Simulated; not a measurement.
# The hydrogen interstitial H_i (bond centre, by Br) in KBr (Fm-3m) at charge −1

Aim: the structure, spin and electronic states of H_i (bond centre, by Br) in KBr (Fm-3m) with charge −1. The model is a cell of 54 host atoms with 1 H put in.

Calculated with an electronic-structure code; plane-wave PAW DFT, PBEsol; relaxation and single points of a defect supercell at fixed charge in a uniform background.

## 1. The starting structure

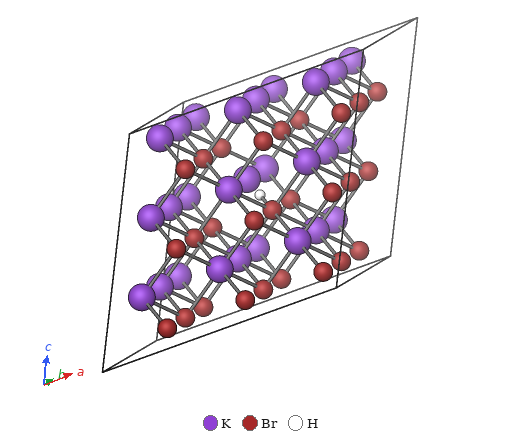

The starting structure, seen slightly off an axis (potassium purple, bromine red, hydrogen white).

The cell holds 55 atoms: 27 K, 27 Br and 1 H. Cell: a = 13.895 Å, b = 13.895 Å, c = 13.895 Å, α = 60.0°, β = 60.0°, γ = 60.0°. It derives from KBr (space group Fm-3m). Nearest the centre at fractional (0.419, 0.581, 0.581): H55 at 0.00 Å, Br28 at 1.59 Å, K35 at 1.68 Å, K51 at 3.64 Å, K47 at 3.64 Å, K29 at 3.64 Å, K33 at 3.64 Å, Br16 at 3.68 Å. The cell carries charge −1.

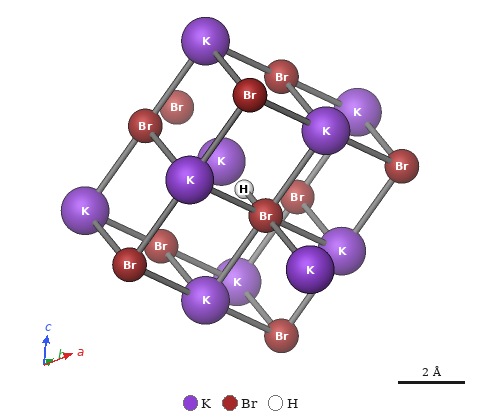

The atoms within 5 Å of the centre. Bonds to atoms that aren't drawn are left out.

The host's dielectric constants go in as inputs: 2.62 for the electrons alone, 5.31 with the ions, from a response run on this crystal (DFPT, PBEsol) at that run's own cell.

The cell's shortest repeat is 13.9 Å.

## 2. Relaxation, PBEsol

Random displacements of about 0.05 Å break the site symmetry at the start, so that the relaxation can reach a distorted minimum if there is one. Forces are taken at one point at (¼, ¼, ¼). The cell holds 1 electron more than the neutral one, with a uniform background that keeps it neutral on the whole.

File qm1.relax/input.yaml:

```yaml
crystal:
  lattice:
    - [0.0, 9.82489774, 9.82489774]
    - [9.82489774, 0.0, 9.82489774]
    - [9.82489774, 9.82489774, 0.0]
  atoms:
    - { symbol: K, position: [0.0, 0.0, 0.0] }
    - { symbol: Br, position: [0.16666667, 0.16666667, 0.16666667] }
    - { symbol: K, position: [0.0, 0.0, 0.33333333] }
    - { symbol: Br, position: [0.16666667, 0.16666667, 0.5] }
    - { symbol: K, position: [0.0, 0.0, 0.66666667] }
    - { symbol: Br, position: [0.16666667, 0.16666667, 0.83333333] }
    - { symbol: K, position: [0.0, 0.33333333, 0.0] }
    - { symbol: Br, position: [0.16666667, 0.5, 0.16666667] }
    - { symbol: K, position: [0.0, 0.33333333, 0.33333333] }
    - { symbol: Br, position: [0.16666667, 0.5, 0.5] }
    - { symbol: K, position: [0.0, 0.33333333, 0.66666667] }
    - { symbol: Br, position: [0.16666667, 0.5, 0.83333333] }
    - { symbol: K, position: [0.0, 0.66666667, 0.0] }
    - { symbol: Br, position: [0.16666667, 0.83333333, 0.16666667] }
    - { symbol: K, position: [0.0, 0.66666667, 0.33333333] }
    - { symbol: Br, position: [0.16666667, 0.83333333, 0.5] }
    - { symbol: K, position: [0.0, 0.66666667, 0.66666667] }
    - { symbol: Br, position: [0.16666667, 0.83333333, 0.83333333] }
    - { symbol: K, position: [0.33333333, 0.0, 0.0] }
    - { symbol: Br, position: [0.5, 0.16666667, 0.16666667] }
    - { symbol: K, position: [0.33333333, 0.0, 0.33333333] }
    - { symbol: Br, position: [0.5, 0.16666667, 0.5] }
    - { symbol: K, position: [0.33333333, 0.0, 0.66666667] }
    - { symbol: Br, position: [0.5, 0.16666667, 0.83333333] }
    - { symbol: K, position: [0.33333333, 0.33333333, 0.0] }
    - { symbol: Br, position: [0.5, 0.5, 0.16666667] }
    - { symbol: K, position: [0.33333333, 0.33333333, 0.33333333] }
    - { symbol: Br, position: [0.5, 0.5, 0.5] }
    - { symbol: K, position: [0.33333333, 0.33333333, 0.66666667] }
    - { symbol: Br, position: [0.5, 0.5, 0.83333333] }
    - { symbol: K, position: [0.33333333, 0.66666667, 0.0] }
    - { symbol: Br, position: [0.5, 0.83333333, 0.16666667] }
    - { symbol: K, position: [0.33333333, 0.66666667, 0.33333333] }
    - { symbol: Br, position: [0.5, 0.83333333, 0.5] }
    - { symbol: K, position: [0.33333333, 0.66666667, 0.66666667] }
    - { symbol: Br, position: [0.5, 0.83333333, 0.83333333] }
    - { symbol: K, position: [0.66666667, 0.0, 0.0] }
    - { symbol: Br, position: [0.83333333, 0.16666667, 0.16666667] }
    - { symbol: K, position: [0.66666667, 0.0, 0.33333333] }
    - { symbol: Br, position: [0.83333333, 0.16666667, 0.5] }
    - { symbol: K, position: [0.66666667, 0.0, 0.66666667] }
    - { symbol: Br, position: [0.83333333, 0.16666667, 0.83333333] }
    - { symbol: K, position: [0.66666667, 0.33333333, 0.0] }
    - { symbol: Br, position: [0.83333333, 0.5, 0.16666667] }
    - { symbol: K, position: [0.66666667, 0.33333333, 0.33333333] }
    - { symbol: Br, position: [0.83333333, 0.5, 0.5] }
    - { symbol: K, position: [0.66666667, 0.33333333, 0.66666667] }
    - { symbol: Br, position: [0.83333333, 0.5, 0.83333333] }
    - { symbol: K, position: [0.66666667, 0.66666667, 0.0] }
    - { symbol: Br, position: [0.83333333, 0.83333333, 0.16666667] }
    - { symbol: K, position: [0.66666667, 0.66666667, 0.33333333] }
    - { symbol: Br, position: [0.83333333, 0.83333333, 0.5] }
    - { symbol: K, position: [0.66666667, 0.66666667, 0.66666667] }
    - { symbol: Br, position: [0.83333333, 0.83333333, 0.83333333] }
    - { symbol: H, position: [0.419058, 0.580942, 0.580942] }
  host:
    repeats: [3, 3, 3]
    atoms:
      - { symbol: K, position: [0.0, 0.0, 0.0] }
      - { symbol: Br, position: [0.5, 0.5, 0.5] }
total_charge: -1
basis:
  ecutwfc: 420
  xc_grid: 2
hamiltonian:
  xc: pbesol
  pseudopotentials: { kind: paw, paw: { folder: soft_1 }, xc_functional: pbe }
kpoints:
  mp_grid: { grid: [1, 1, 1], shift: [0.25, 0.25, 0.25] }
scf:
  occupations: { method: fixed }
  max_iter: 100
output:
  forces: true
  charged_corrections:
    epsilon: 2.62
    static_epsilon: 5.31
    defect_position: [0.419058, 0.580942, 0.580942]
relax:
  f_tol: 0.02
  max_steps: 80
  random_displacement: { amplitude: 0.05, seed: 310 }
checkpoint:
  write: "../qm1.relax.run"
  compress: false
  write_wavefunctions: true
  write_every: 100000
```

The run is started by

```sh
> dft run input.yaml --threads 8 --pin off --max-ram 15073MiB --backend cpu --events-out ev --progress --plain --runs-dir out
```

Numbers of over 12 decimals in the logs are rounded to 6 here.

Output:

```text
[... repeated set-up lines and file paths are left out, and long positions are rounded to six places ...]
Engine: dft, aarch64-unknown-linux-gnu
Pseudopotentials: kind: paw
Pseudopotential: K, paw, valence charge 9, recommended cutoff 420 eV (normal), soft_1/K.paw
Pseudopotential: Br, paw, valence charge 7, recommended cutoff 420 eV (normal), soft_1/Br.paw
Pseudopotential: H, paw, valence charge 1, recommended cutoff 420 eV (normal), soft_1/H.paw
Functional definition: PBEsol
  exchange = pbesol_x
  correlation = pbesol_c
Crystal: 55 atoms, lattice volume = 1896.768 Å³
Basis set: ecut = 420 eV, 37117 PW (Γ), exchange–correlation on 192×192×192 points (8 copies of the dense FFT grid, shifted against one another)
Bands: 272, of which v1, the nominal top of the filled ones, is band 217 counted from 1 (216 counted from 0)
Symmetry: 1 space group operations
k-points: 1
Non-local potential: K, projectors of the file, l = 0: 3, l = 1: 2, l = 2: 2
Non-local potential: Br, projectors of the file, l = 0: 2, l = 1: 2, l = 2: 2
Non-local potential: H, projectors of the file, l = 0: 2, l = 1: 1
PAW form: soft (Blöchl's): semilocal exchange-correlation on the pseudo side does not see the compensation charge
PAW frozen core: K, regenerated for the run's functional, and the local potential with it (the file was generated under x = pbe(κ = 0.804, μ = 0.219515), c = pbe(β = 0.066725))
PAW frozen core: Br, regenerated for the run's functional, and the local potential with it (the file was generated under x = pbe(κ = 0.804, μ = 0.219515), c = pbe(β = 0.066725))
PAW one-centre angular grid: K, 110 points (default); XC on 64 Gauss nodes
PAW one-centre angular grid: Br, 110 points (default); XC on 64 Gauss nodes
PAW one-centre angular grid: H, 110 points (default); XC on 64 Gauss nodes
Initial density: superposition of atomic densities (chi_scale 0.1, normalization cell, long waves kept (reshape's long-wave potential 0.03 eV rms))
Initial wavefunctions: pseudopotential atomic-orbital guess
Functional: x = pbesol(κ = 0.804, μ = 0.123457), c = pbesol(β = 0.046)
SCF iter   1: F=—  HF=-114935.442331 eV  |F-HF|=—  |Δ(HF+E_count)|=         —  Δρ=3.56e-2  dr2=4.18e1  ethr=3.10e-3  ⟨swp⟩=5.0  Hψ=785  notcnv=0  defer=53
preconditioner: auto → Resta (q_TF=auto, 2.134 Å⁻¹)  ε∞=3.5  [insulator: Δε(μ)=0.412 eV  Ē_g=6.845 eV  n_scr=330 (ndim 8)  ℏωp=10.9 eV  f_vac=0.000  ε∞_Penn≈3.5]
SCF iter   2: F=—  HF=-114920.264993 eV  |F-HF|=—  |Δ(HF+E_count)|=    1.52e1  Δρ=1.24e-2  dr2=6.53e0  ethr=3.10e-3  ⟨swp⟩=3.0  Hψ=729  notcnv=0  defer=53
SCF iter   3: F=—  HF=-114917.549918 eV  |F-HF|=—  |Δ(HF+E_count)|=    2.72e0  Δρ=4.91e-3  dr2=8.20e-1  ethr=1.50e-3  ⟨swp⟩=2.0  Hψ=441  notcnv=0  defer=53
SCF iter   4: F=—  HF=-114917.850157 eV  |F-HF|=—  |Δ(HF+E_count)|=   3.00e-1  Δρ=7.98e-3  dr2=3.42e0  ethr=1.89e-4  ⟨swp⟩=7.0  Hψ=489  notcnv=0  defer=53  recentre
SCF iter   5: F=—  HF=-114917.498487 eV  |F-HF|=—  |Δ(HF+E_count)|=   3.52e-1  Δρ=1.34e-3  dr2=1.04e-1  ethr=1.89e-4  ⟨swp⟩=5.0  Hψ=487  notcnv=0  defer=53
SCF iter   6: F=—  HF=-114917.508898 eV  |F-HF|=—  |Δ(HF+E_count)|=   1.04e-2  Δρ=3.21e-4  dr2=3.05e-3  ethr=2.40e-5  ⟨swp⟩=6.0  Hψ=311  notcnv=0  defer=53
SCF iter   7: F=—  HF=-114917.512539 eV  |F-HF|=—  |Δ(HF+E_count)|=   3.64e-3  Δρ=1.02e-4  dr2=3.27e-4  ethr=7.02e-7  ⟨swp⟩=2.0  Hψ=464  notcnv=0  defer=53
SCF iter   8: F=—  HF=-114917.512911 eV  |F-HF|=—  |Δ(HF+E_count)|=   3.71e-4  Δρ=2.35e-5  dr2=1.29e-5  ethr=7.54e-8  ⟨swp⟩=2.0  Hψ=412  notcnv=0  defer=53
SCF iter   9: F=-114917.512940 eV  HF=-114917.512941 eV  |F-HF|=6.12e-7  |Δ(HF+E_count)|=   3.01e-5  Δρ=6.69e-6  dr2=1.79e-6  ethr=2.30e-9  ⟨swp⟩=7.0  Hψ=775  notcnv=0
SCF 1 converged in 9 iterations: F = -114917.512940 eV  dr2 = 1.79e-6
  greatest PAW one-centre occupation: 0.987 electrons in one spin orbital (limit 2), on the K atom at site 34 (counted from 0), in its partial waves of l = 0
relax step   1: F+E_penalty+E_count = -114917.51294012 eV  Δ(F+E_penalty+E_count) = +0.000e0 eV  max|allowed force component| = 4.722e0 eV/Å  Δτ_max = 0.0000 Å  (9 SCF iters, dr2 threshold 1.00e-5 eV, accepted)
[... the SCF cycles and remarks between the steps are left out from here to the last step ...]
relax step   2: F+E_penalty+E_count = -114918.57262495 eV  Δ(F+E_penalty+E_count) = -1.060e0 eV  max|allowed force component| = 2.384e0 eV/Å  Δτ_max = 0.1949 Å  (6 SCF iters, dr2 threshold 1.00e-4 eV, accepted)
relax step   3: F+E_penalty+E_count = -114919.31516501 eV  Δ(F+E_penalty+E_count) = -7.425e-1 eV  max|allowed force component| = 1.749e0 eV/Å  Δτ_max = 0.1988 Å  (7 SCF iters, dr2 threshold 1.00e-4 eV, accepted)
relax step   4: F+E_penalty+E_count = -114919.78038659 eV  Δ(F+E_penalty+E_count) = -4.652e-1 eV  max|allowed force component| = 9.556e-1 eV/Å  Δτ_max = 0.1947 Å  (7 SCF iters, dr2 threshold 1.00e-4 eV, accepted)
relax step   5: F+E_penalty+E_count = -114920.20854792 eV  Δ(F+E_penalty+E_count) = -4.282e-1 eV  max|allowed force component| = 6.043e-1 eV/Å  Δτ_max = 0.2000 Å  (5 SCF iters, dr2 threshold 1.00e-4 eV, accepted)
relax step   6: F+E_penalty+E_count = -114920.53082516 eV  Δ(F+E_penalty+E_count) = -3.223e-1 eV  max|allowed force component| = 4.173e-1 eV/Å  Δτ_max = 0.1952 Å  (5 SCF iters, dr2 threshold 1.00e-4 eV, accepted)
relax step   7: F+E_penalty+E_count = -114920.70786818 eV  Δ(F+E_penalty+E_count) = -1.770e-1 eV  max|allowed force component| = 3.448e-1 eV/Å  Δτ_max = 0.1963 Å  (4 SCF iters, dr2 threshold 6.96e-5 eV, accepted)
relax step   8: F+E_penalty+E_count = -114920.80927302 eV  Δ(F+E_penalty+E_count) = -1.014e-1 eV  max|allowed force component| = 2.301e-1 eV/Å  Δτ_max = 0.2000 Å  (4 SCF iters, dr2 threshold 5.67e-5 eV, accepted)
relax step   9: F+E_penalty+E_count = -114920.90247587 eV  Δ(F+E_penalty+E_count) = -9.320e-2 eV  max|allowed force component| = 2.352e-1 eV/Å  Δτ_max = 0.1966 Å  (5 SCF iters, dr2 threshold 2.36e-5 eV, accepted)
relax step  10: F+E_penalty+E_count = -114921.00130904 eV  Δ(F+E_penalty+E_count) = -9.883e-2 eV  max|allowed force component| = 3.208e-1 eV/Å  Δτ_max = 0.1983 Å  (5 SCF iters, dr2 threshold 2.46e-5 eV, accepted)
relax step  11: F+E_penalty+E_count = -114921.10473993 eV  Δ(F+E_penalty+E_count) = -1.034e-1 eV  max|allowed force component| = 3.244e-1 eV/Å  Δτ_max = 0.1966 Å  (4 SCF iters, dr2 threshold 1.00e-4 eV, accepted)
relax step  12: F+E_penalty+E_count = -114921.21342469 eV  Δ(F+E_penalty+E_count) = -1.087e-1 eV  max|allowed force component| = 2.582e-1 eV/Å  Δτ_max = 0.1954 Å  (4 SCF iters, dr2 threshold 1.00e-4 eV, accepted)
relax step  13: F+E_penalty+E_count = -114921.33009920 eV  Δ(F+E_penalty+E_count) = -1.167e-1 eV  max|allowed force component| = 1.975e-1 eV/Å  Δτ_max = 0.1956 Å  (5 SCF iters, dr2 threshold 4.22e-5 eV, accepted)
relax step  14: F+E_penalty+E_count = -114921.45495446 eV  Δ(F+E_penalty+E_count) = -1.249e-1 eV  max|allowed force component| = 1.734e-1 eV/Å  Δτ_max = 0.1953 Å  (5 SCF iters, dr2 threshold 2.28e-5 eV, accepted)
relax step  15: F+E_penalty+E_count = -114921.56433622 eV  Δ(F+E_penalty+E_count) = -1.094e-1 eV  max|allowed force component| = 1.498e-1 eV/Å  Δτ_max = 0.1901 Å  (5 SCF iters, dr2 threshold 1.76e-5 eV, accepted)
relax step  16: F+E_penalty+E_count = -114921.65317925 eV  Δ(F+E_penalty+E_count) = -8.884e-2 eV  max|allowed force component| = 5.663e-2 eV/Å  Δτ_max = 0.2000 Å  (5 SCF iters, dr2 threshold 1.67e-5 eV, accepted)
relax step  17: F+E_penalty+E_count = -114921.67266571 eV  Δ(F+E_penalty+E_count) = -1.949e-2 eV  max|allowed force component| = 4.445e-2 eV/Å  Δτ_max = 0.1397 Å  (6 SCF iters, dr2 threshold 4.58e-7 eV, accepted)
SCF iter   1: F=—  HF=-114921.678343 eV  |F-HF|=—  |Δ(HF+E_count)|=         —  Δρ=4.14e-4  dr2=5.52e-3  ethr=1.35e-5  ⟨swp⟩=5.0  Hψ=466  notcnv=0  defer=53
SCF iter   2: F=—  HF=-114921.676753 eV  |F-HF|=—  |Δ(HF+E_count)|=   1.59e-3  Δρ=1.38e-4  dr2=5.18e-4  ethr=1.27e-6  ⟨swp⟩=3.0  Hψ=420  notcnv=0  defer=53
SCF iter   3: F=—  HF=-114921.676640 eV  |F-HF|=—  |Δ(HF+E_count)|=   1.13e-4  Δρ=4.38e-5  dr2=2.67e-5  ethr=1.19e-7  ⟨swp⟩=2.0  Hψ=390  notcnv=0  defer=53
SCF iter   4: F=—  HF=-114921.676193 eV  |F-HF|=—  |Δ(HF+E_count)|=   4.47e-4  Δρ=9.11e-6  dr2=2.46e-6  ethr=6.15e-9  ⟨swp⟩=2.0  Hψ=431  notcnv=0  defer=47
SCF iter   5: F=—  HF=-114921.676193 eV  |F-HF|=—  |Δ(HF+E_count)|=   1.30e-7  Δρ=2.26e-6  dr2=1.46e-7  ethr=5.66e-10  ⟨swp⟩=3.0  Hψ=391  notcnv=0  defer=47
SCF iter   6: F=-114921.676194 eV  HF=-114921.676194 eV  |F-HF|=1.59e-9  |Δ(HF+E_count)|=   1.79e-7  Δρ=6.08e-7  dr2=1.02e-8  ethr=2.30e-11  ⟨swp⟩=4.0  Hψ=835  notcnv=0
SCF 18 converged in 6 iterations: F = -114921.676194 eV  dr2 = 1.02e-8
relax step  18: F+E_penalty+E_count = -114921.67619354 eV  Δ(F+E_penalty+E_count) = -3.528e-3 eV  max|allowed force component| = 2.723e-3 eV/Å  Δτ_max = 0.0224 Å  (6 SCF iters, accepted)
NSCF: frozen V_eff on 1 k-points
the band table was solved once a step of the walk had ended and its energy, with any forces and stress, was formed, with the checks that follow a solve (1357 applications of the Hamiltonian). They found nothing against the state; [...]
SCF converged after 6 iterations
Free energy (F): -114921.676194 eV
Harris-Foulkes:  -114921.676194 eV  (|F-HF|=1.59e-9)
Internal energy: -114921.676194 eV  (E = F + TS)
E sigma→0 (E₀):  -114921.676194 eV
Fermi energy:    3.756188 eV
--- Per-component energies (eV) ---
  E_band       = -3537.717274
  E_kinetic    = 10475.530589
  E_local      = -21898.462468  (includes V_loc(G=0)·N_el)
  E_nonlocal   = 1768.286712
  E_hartree    = 7245.910698
  E_xc         = -8909.670316
  E_vxc        = -7423.108999  (∫ρ·V_xc dr)
  E_paw        = -81836.663108  (= ΣΔE_a)
  E_vpaw       = -951.783144  (= ΣTr[D̂ρ^β])
  E_aug_tail   = -0.001028  (compensation charges beyond the density's cutoff)
  E_ewald      = -21772.011489
  E_core_change = 5.404217  (= ΣΔE_core)
  E_smearing   = -0.000000  (= −TS)
  E_closure    = -0.000000  (closes the sum)
  E_deformation_potential = -9.620458  (in the stress; not in F)
  Σ components = -114921.676194   (vs F -114921.676194, Δ=0.00e0)
--- Forces (eV/Å), atoms counted from 1 ---
  atom   1  K     -0.00153132    -0.00038711    -0.00030126
  atom   2  Br    -0.00053770    -0.00050579     0.00008841
  [... 13 atoms left out ...]
  atom  16  Br     0.00085788    -0.00004561    -0.00046296
  [... 11 atoms left out ...]
  atom  28  Br    -0.00059045    -0.00105841    -0.00057475
  atom  29  K     -0.00002061    -0.00061293     0.00193851
  atom  30  Br    -0.00131234    -0.00194931     0.00154644
  [... 2 atoms left out ...]
  atom  33  K      0.00046211     0.00065488    -0.00038437
  atom  34  Br    -0.00191004     0.00170528    -0.00268134
  atom  35  K     -0.00071490     0.00014968     0.00051758
  [... 11 atoms left out ...]
  atom  47  K     -0.00075433    -0.00013981    -0.00082195
  [... 3 atoms left out ...]
  atom  51  K      0.00054861    -0.00093661    -0.00060231
  [... 3 atoms left out ...]
  atom  55  H      0.00259444     0.00180435     0.00221511
  max |Σ_I F_I| component: 9.79e-6 eV/Å
--- Charged-cell corrections in eV (Makov–Payne, q = -1.000 e, ε = 5.310) ---
  F (periodic)     = -114921.676194  (uncorrected; the corrections below are reported, never added to it)
  E_corr1          = +0.316370  (monopole, q²α_M/2εL)
  F Makov-Payne    = -114921.359823  (F + E_corr1; no measured alignment; for a localised charge, not one spread in a band: unchecked)
  no potential alignment in this run, which stands beside a crystal: run the host's input off dft write-host-input, and read the two finished runs by dft place-levels (neither reads a slab, a wire or a sheet, whose cell leaves a vacuum)
--- Band table (eV) ---
  k-point 0: bands = ["-26.5529", "-26.5514", "-26.5510", "-26.5502", [... 264 left out ...] "9.0952", "9.1554", "9.2110", "9.2112"]
--- Relaxed structure (18 steps of the walk, 18 accepted, 0 SCFs on fresh bases) ---
  F+E_penalty+E_count = -114921.67619354 eV   max|allowed force component| = 2.723e-3 eV/Å
  atoms:
    - { symbol: K, position: [-0.004425, -0.001168, -0.001225] }
    - { symbol: Br, position: [0.161811, 0.165041, 0.164923] }
    [... 13 atoms left out ...]
    - { symbol: Br, position: [0.164283, 0.832873, 0.500230] }
    [... 11 atoms left out ...]
    - { symbol: Br, position: [0.485916, 0.489270, 0.489317] }
    - { symbol: K, position: [0.327693, 0.330797, 0.668822] }
    - { symbol: Br, position: [0.485856, 0.488995, 0.865837] }
    [... 2 atoms left out ...]
    - { symbol: K, position: [0.327767, 0.668856, 0.330813] }
    - { symbol: Br, position: [0.485913, 0.865987, 0.488805] }
    - { symbol: K, position: [0.358861, 0.657232, 0.657100] }
    [... 11 atoms left out ...]
    - { symbol: K, position: [0.653994, 0.362135, 0.657126] }
    [... 3 atoms left out ...]
    - { symbol: K, position: [0.654073, 0.657184, 0.361967] }
    [... 3 atoms left out ...]
    - { symbol: H, position: [0.580360, 0.583570, 0.583432] }
```

Run time: 2.4 min. Hardware: 8 threads of Arm Neoverse V2, shared host; peak memory 3 GiB; 18 min of CPU time.

[end of part 1 of 2]

[Logs are printed without paths, hosts, clocks, repeated set-up lines and the standing remarks that a program may print on its own settings, such as how far it seeks lower states.]

[Hosts, paths, dates, database ids (printed as entryN), source tags and the programs' standing remarks are cut or masked in the printed files.]

[A defect's name tells the site on which it was built; relaxed atoms can leave that site.]

[For some hosts the program warned that the k-mesh of the response run may be too coarse for force constants and the static dielectric constant; such warnings are not shown here.]
